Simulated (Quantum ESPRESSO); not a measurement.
# Bands of InSe along high-symmetry lines

InSe (space group R3m, No. 160), with a = 4.000 Å and c = 24.950 Å. The plot shows bands taken from a PBEsol calculation by Quantum ESPRESSO (a plane-wave cutoff of 1415 eV). Dots are the computed points. Zero is the top of the valence band.

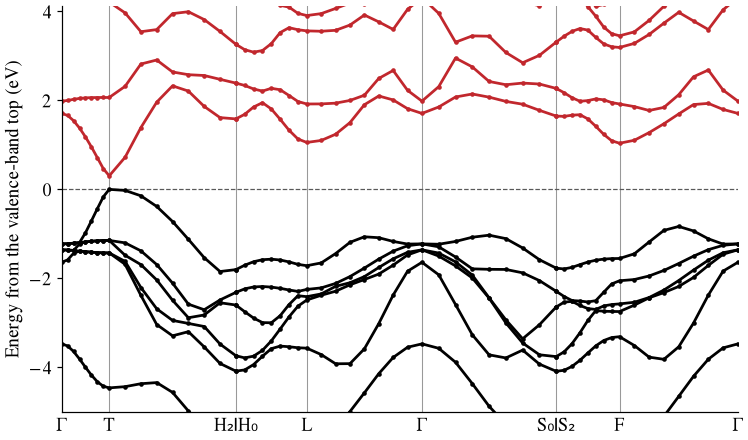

Both band edges lie at T on this path. The gap is 0.30 eV and direct on this path, to within 0.01 eV. The run leaves out spin–orbit coupling, which for In splits and shifts bands noticeably.

Measured cost of this study's runs, whether or not they are used above (Quantum ESPRESSO's pw.x, PBEsol, InSe, 4 atoms, cutoff 104 Ry), all on 8 MPI ranks of Intel Xeon 6975P-C (Granite Rapids), shared host:

| run | k-mesh | wall time |
| --- | --- | --- |
| SCF | 6×6×6 | 4 min |
| bands at fixed density | – | 97 s |

Each time is that of one step. Some steps read the files of earlier runs, which need not all be listed here.

[This study's Quantum ESPRESSO runs used version 7.5.]
